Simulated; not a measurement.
**Single-point calculation of Al2H5S (charge +1)**

- system: Al2H5S, charge +1
- method: RKS PBE-D4/def2-TZVPP

The geometry comes from this level: PBE0-D4/def2-TZVP.

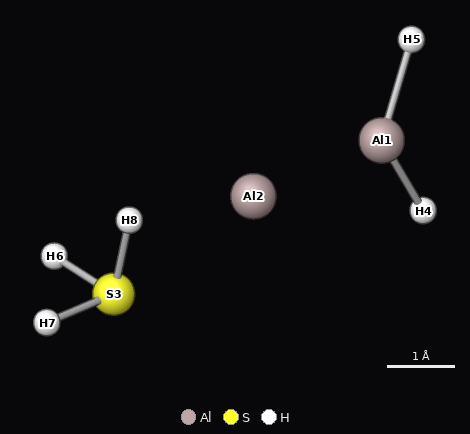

Fig. 1: The structure as given in the input (ball-and-stick view, seen at a tilt; atoms are numbered from 1 in the order of the input). Sticks mark near contacts. Bond lengths as drawn: Al–H 1.58 to 1.59 Å and H–S 1.34 to 1.41 Å.

The input
```yaml
crystal:
  periodic: [false, false, false]
  atoms:
    - {symbol: Al, position_ang: [-1.547798, 1.920732, -1.884398]}
    - {symbol: Al, position_ang: [-0.368283, 0.016958, -0.348730]}
    - {symbol: S, position_ang: [1.262257, -2.461675, 1.073104]}
    - {symbol: H, position_ang: [-1.905375, 1.560768, -3.386346]}
    - {symbol: H, position_ang: [-1.845654, 3.335347, -1.234562]}
    - {symbol: H, position_ang: [0.055481, -2.669813, 1.628498]}
    - {symbol: H, position_ang: [1.865652, -3.446253, 1.874713]}
    - {symbol: H, position_ang: [1.619407, -1.476783, 1.916118]}
basis:
  gaussian: {orbitals: def2-TZVPP}
total_charge: 1
hamiltonian: {xc: pbe, dispersion: d4}
```

Run on 2 threads of AMD EPYC, 31 GiB of memory available, shared host.

Launch command:
```bash
dft run in.yaml --threads 2 --pin off --events-out ev --progress --plain --max-ram 4352MiB
```

The program's output
```
Functional definition: PBE
  name "PBE"
  cite "Perdew, Burke & Ernzerhof, Phys. Rev. Lett. 77, 3865 (1996) doi:10.1103/PhysRevLett.77.3865"
  parent pbe
  parameter kappa = 0.804
  parameter beta = 0.06672455060314922
  exchange = pbe_x(kappa = kappa, mu = beta*pi^2/3)
  correlation = pbe_c(beta = beta)
1117 factors; their error is unknown
mean field evaluation 1: about -24086.1268 eV, gradient 2.9e1 eV
mean field evaluation 2: about -24084.8980 eV, gradient 3.5e1 eV
mean field evaluation 4: about -24089.0551 eV, gradient 3.6e0 eV
mean field evaluation 8: about -24089.1304 eV, gradient 2.8e-1 eV
mean field evaluation 16: about -24089.1184 eV, gradient 2.1e-4 eV
mean field -24089.11839761 eV, -885.2587729213 hartree, gradient 5.4e-5 eV, S^2 0.000000; 0 other end points of the search recorded, 0 dependent functions left out
reference -24089.11845211 eV, -885.2587749240 hartree; 23, 23 occupied and 173, 173 virtual orbitals, 1117 factors
Total energy: -24089.25453120 eV, -885.2637757385 hartree
```

Summary

| quantity | value |
| --- | --- |
| outcome | converged |
| total energy | −24089.2545 eV |
| mean-field energy | −24089.1185 eV |
| dispersion energy | −0.1361 eV |
| SCF solution under orbital rotations | stable |
| wall time | 0.7 s (CPU time 1.3 s) |
| peak memory | 0.21 GiB |
